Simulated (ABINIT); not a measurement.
# Infrared spectrum of BaS from first principles

BaS in the cubic space group Fm3̄m; a = 6.285 Å. The modes were computed with LDA in ABINIT, at the computed lattice constants. Each line is drawn with a width of 4 cm⁻¹, chosen for the plot; the lines are those of transverse modes, and the longitudinal ones of polar modes lie higher.

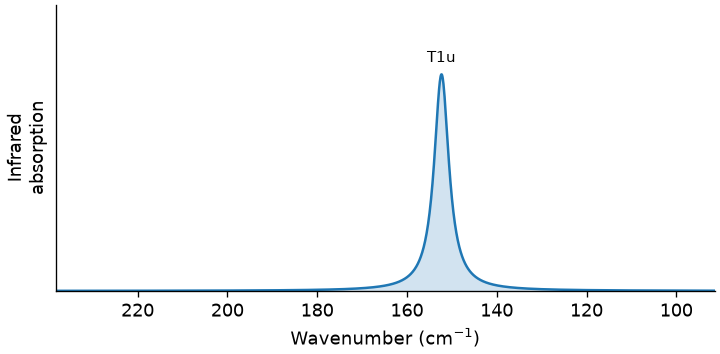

With two atoms in the primitive cell there are 3 optical modes. The two transverse ones lie at 152.3 cm⁻¹; the longitudinal one is lifted by its electric field. The vibrations raise the dielectric constant from 5.25 (electrons alone) to 14.50. By the Lyddane–Sachs–Teller relation the longitudinal partner of the single infrared mode then lies at 253 cm⁻¹.

Measured cost: 0.57 s on 1 thread of Arm Neoverse N1, shared host (ABINIT, zone-centre analysis, LDA, BaS, 2 atoms, k-mesh 6×6×6, cutoff 21.5 Ha). The earlier runs whose files it reads are not counted.
